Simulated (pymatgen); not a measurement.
# RbPbCl₃: X-ray and neutron lines compared

RbPbCl₃ in the cubic space group Pm3̄m, with a = 5.723 Å (computed by DFT). Both patterns were computed from this one structure by kinematic theory, for Co Kα radiation (1.7903 Å) and neutrons of 1.594 Å (nuclear scattering alone). The axis Q = 4π sin θ/λ doesn’t depend on the wavelength, so lines of the same planes stand at the same place.

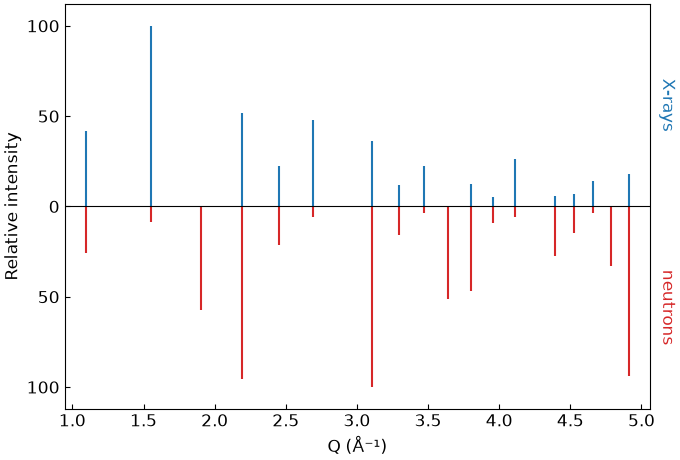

In the range that both cover, (110) (d = 4.047 Å) is the strongest line with X-rays and (220) (d = 2.023 Å) with neutrons. (420) goes from 18 % with X-rays to 94 % with neutrons. (110) goes from 100 % with X-rays to 9 % with neutrons. X-rays scatter from electrons, so Pb with 82 of them outweighs Cl with 17, and the atoms' scattering falls off towards high Q. Neutrons scatter from nuclei, without such a fall-off, and with scattering lengths that have nothing to do with the number of electrons: 9.4 fm for Pb, 7.1 fm for Rb and 9.6 fm for Cl. Both patterns are scaled to their strongest line in the range shown; lines under about 0.5 % are missing. The structure is taken as given: this run doesn't tell whether it is the form that the compound takes at room conditions.

What the underlying runs cost (pymatgen, RbPbCl3), all on 1 thread of Arm Neoverse V1, shared host:

| run | wall time |
| --- | --- |
| X-ray powder pattern | 1.5 s |
| neutron powder pattern | 1.5 s |
